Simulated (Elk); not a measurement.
# Run report: BaS, single-point calculation

- system: BaS (2 atoms in the cell)
- method: DFT, PBEsol, all-electron APW+lo, Dirac cores, scalar-relativistic bands; ground state, no spin polarisation (Elk 11.2.3 (patched build))

The structure derives from an entry of the Crystallography Open Database. It belongs to a series of runs on one base structure; here: lmaxo = 4.

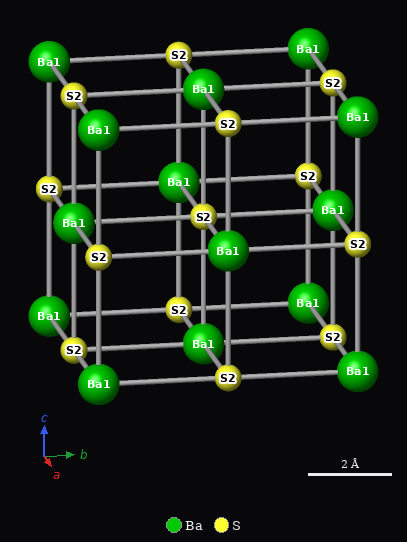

Fig. 1: The structure as given in the input (ball-and-stick view of the cell 4 times as large as that of the calculation, set on its symmetry axes, seen slightly off an axis; atoms are numbered from 1 in the order of the input). Near neighbours in the crystal (not all of them lie inside the picture): Ba has 6 S at 3.19 Å; S has 6 Ba at 3.19 Å.

Input file (elk.in):
```
tasks
  0

xctype
  22

rgkmax
  7.5

gmaxvr
  14.0

lmaxapw
  9

lmaxo
  4

lmaxi
  2

nrmtscf
  1.5

lradstp
  4

nempty
  5

epspot
  1e-06

epsengy
  0.0001

maxscl
  150

swidth
  0.001

sppath
  './'

avec
  0.00000000000 6.03531281052 6.03531281052
  6.03531281052 0.00000000000 6.03531281052
  6.03531281052 6.03531281052 0.00000000000

atoms
  2
  'Ba.in'
  1
  0.000000000000 0.000000000000 0.000000000000   0.000 0.000 0.000
  'S.in'
  1
  0.500000000000 0.500000000000 0.500000000000   0.000 0.000 0.000

ngridk
  6 6 6
```

Hardware: 1 thread of Arm Neoverse V2, 24 GiB of memory available, shared host.

Launch command:
```bash
OMP_NUM_THREADS=1 elk
```

Standard output:
```
┌─────────────────────────────────┐
│ Elk code version 11.2.3 started │
└─────────────────────────────────┘

Info(readinput): the functional depends on the density's gradient
 twice the muffin-tin radial points are taken where nrmtscf is not given

┌──────────────────┐
│ Current task : 0 │
└──────────────────┘

┌──────────────────┐
│ Elk code stopped │
└──────────────────┘
```

INFO.OUT (set-up, first and last loops):
```
┌─────────────────────────┐
│ Elk code version 11.2.3 │
└─────────────────────────┘

All units are atomic (Hartree, Bohr, etc.)

┌─────────────────────────────────────────────────┐
│ Ground-state run starting from atomic densities │
└─────────────────────────────────────────────────┘

Lattice vectors :
   0.000000000       6.035312811       6.035312811
   6.035312811       0.000000000       6.035312811
   6.035312811       6.035312811       0.000000000

Reciprocal lattice vectors :
 -0.5205351822      0.5205351822      0.5205351822
  0.5205351822     -0.5205351822      0.5205351822
  0.5205351822      0.5205351822     -0.5205351822

Unit cell volume      :    439.6725469
Brillouin zone volume :   0.5641703471

Muffin-tin inner radius fraction :   0.1000000000E-01

Nuclei treated as point charges

Species : 1 (Ba)
 parameters loaded from : Ba.in
 name : barium
 nuclear charge    :   -56.00000000
 electronic charge :    56.00000000
 atomic mass :    250331.8071
 muffin-tin radius :    2.800000000
 number of radial points in muffin-tin :   1049
 inner part over the whole radius :   0.9883715327E-02
 number on inner part of muffin-tin    :    757
 approximate nuclear radius :   0.9171481901E-04
 number of mesh points to nuclear radius :    396
 atomic positions (lattice), magnetic fields (Cartesian) :
  1 :   0.00000000  0.00000000  0.00000000    0.00000000  0.00000000  0.00000000

Species : 2 (S)
 parameters loaded from : S.in
 name : sulphur
 nuclear charge    :   -16.00000000
 electronic charge :    16.00000000
 atomic mass :    58450.91931
 muffin-tin radius :    2.200000000
 number of radial points in muffin-tin :    597
 inner part over the whole radius :   0.9686679826E-02
 number on inner part of muffin-tin    :    421
 approximate nuclear radius :   0.6195814986E-04
 number of mesh points to nuclear radius :    199
 atomic positions (lattice), magnetic fields (Cartesian) :
  1 :   0.50000000  0.50000000  0.50000000    0.00000000  0.00000000  0.00000000

Total number of atoms per unit cell :    2
Total muffin-tin volume :    136.5545607
 ratio of muffin-tin to unit cell volume :   0.3105824133

Spin treatment :
 spin-unpolarised

Number of Bravais lattice symmetries :   48
Number of crystal symmetries         :   48
Crystal has inversion symmetry
Real symmetric eigensolver will be used

k-point grid :      6     6     6
k-point offset :    0.000000000       0.000000000       0.000000000
k-point set is reduced with full crystal symmetry group
Total number of k-points :       16

Muffin-tin radius times maximum |G+k| :    7.500000000
 using average radius
Maximum |G+k| for APW functions       :    3.000000000
Maximum (1/2)|G+k|²                   :    4.500000000
Maximum |G| for potential and density :    14.00000000
Constant for pseudocharge density :   10
 order of it for each species :   15  15
 order of it for pair densities of each species (exact exchange by exxq0 0: 15) :   14   8
Radial integration step length :    4

G-vector grid sizes :     40    40    40
Number of G-vectors :    20275

Maximum angular momentum used for
 APW functions            :    9
 outer part of muffin-tin :    4
 inner part of muffin-tin :    2

Total nuclear charge    :   -72.00000000
Total core charge       :    46.00000000
Total valence charge    :    26.00000000
Total excess charge     :    0.000000000
Total electronic charge :    72.00000000

Effective Wigner radius, rₛ :    1.133886056

Number of empty states         :     10
Total number of valence states :     24
Total number of core states    :     46

Third-order local-orbitals added for an l without core states : T
Total number of local-orbitals :     47

Exchange-correlation functional :     22     0     0
 PBEsol, Phys. Rev. Lett. 100, 136406 (2008)
 gradient requirement :    1
 generalised gradient approximation (GGA)

Smearing type :    3
 Fermi-Dirac
Smearing width :   0.1000000000E-02
Effective electronic temperature (K) :    315.7750248

Mixing type :    3
 Broyden mixing, J. Phys. A: Math. Gen. 17, L317 (1984)

Kohn-Sham potential initialised from atomic data

┌──────────────────────────────┐
│ Self-consistent loop started │
└──────────────────────────────┘

┌─────────────────┐
│ Loop number : 1 │
└─────────────────┘

Energies :
 Fermi                       :     0.10521383240929E-01
 sum of occupied eigenvalues :     -5239.5636626330
 electron kinetic            :      9083.9506391451
 core electron kinetic       :      8805.6830424659
 Coulomb                     :     -17399.123386135
 Coulomb potential           :     -14027.815232066
 nuclear-nuclear             :     -725.09304962797
 electron-nuclear            :     -19330.693548096
 Hartree                     :      2656.6632115887
 Madelung                    :     -10385.215770102
 xc potential                :     -295.69906971182
 exchange                    :     -216.07423860372
 correlation                 :     -4.1707157680667
 electron entropic           :    -0.22251479594834E-11
 total energy                :     -8535.4177013622

Charges :
 core                        :    46.00000000
 valence                     :    26.00000000
 interstitial                :    3.643113566
 muffin-tins (core leakage)
  species : 1 (Ba)
   atom 1                    :    53.56654639     (  0.4630951381E-05)
  species : 2 (S)
   atom 1                    :    14.79034004     (  0.6917753154E-04)
 total in muffin-tins        :    68.35688643
 total calculated charge     :    71.99863122
 total charge                :    72.00000000
 error                       :   0.1368781620E-02

[... loops left out ...]

┌──────────────────┐
│ Loop number : 15 │
└──────────────────┘

Energies :
 Fermi                       :     0.15903694685149
 sum of occupied eigenvalues :     -5231.8171239297
 electron kinetic            :      9084.3326150768
 core electron kinetic       :      8805.7371496671
 Coulomb                     :     -17399.053322611
 Coulomb potential           :     -14026.780247175
 nuclear-nuclear             :     -725.09304962797
 electron-nuclear            :     -19331.508416075
 Hartree                     :      2657.5481430928
 Madelung                    :     -10385.663199023
 xc potential                :     -289.36949183150
 exchange                    :     -216.00222550360
 correlation                 :     -4.1729256475418
 electron entropic           :    -0.21085976543829E-11
 total energy                :     -8534.8958586850

Charges :
 core                        :    46.00000000
 valence                     :    26.00000000
 interstitial                :    3.815857128
 muffin-tins (core leakage)
  species : 1 (Ba)
   atom 1                    :    53.67913599     (  0.4537271863E-05)
  species : 2 (S)
   atom 1                    :    14.50500688     (  0.6937334012E-04)
 total in muffin-tins        :    68.18414287
 total calculated charge     :    71.99843298
 total charge                :    72.00000000
 error                       :   0.1567024494E-02

┌──────────────────────────────┐
│ Self-consistent loop stopped │
└──────────────────────────────┘

Wrote STATE.OUT
```

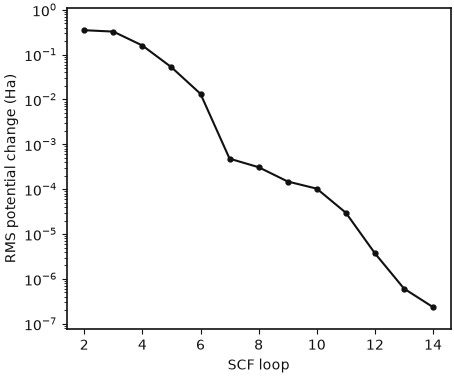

Fig. 2: Convergence of the self-consistent field: RMS potential change against the SCF loop. The residual falls at every step.

Summary:

- outcome: converged
- space group (tolerance 0.01 Å): Fm-3m (225)
- total energy: −8534.895859 hartree
- Fermi energy: 0.159037 hartree
- gap on the k-point mesh: 2.08 eV
- wall time: 7.3 s
- peak memory: 0.06 GiB

Remarks:

Settings chosen away from the usual ones: lmaxo = 4. These settings are looser than, or depart from, a standard set-up, so the numbers are not reference values for this system.
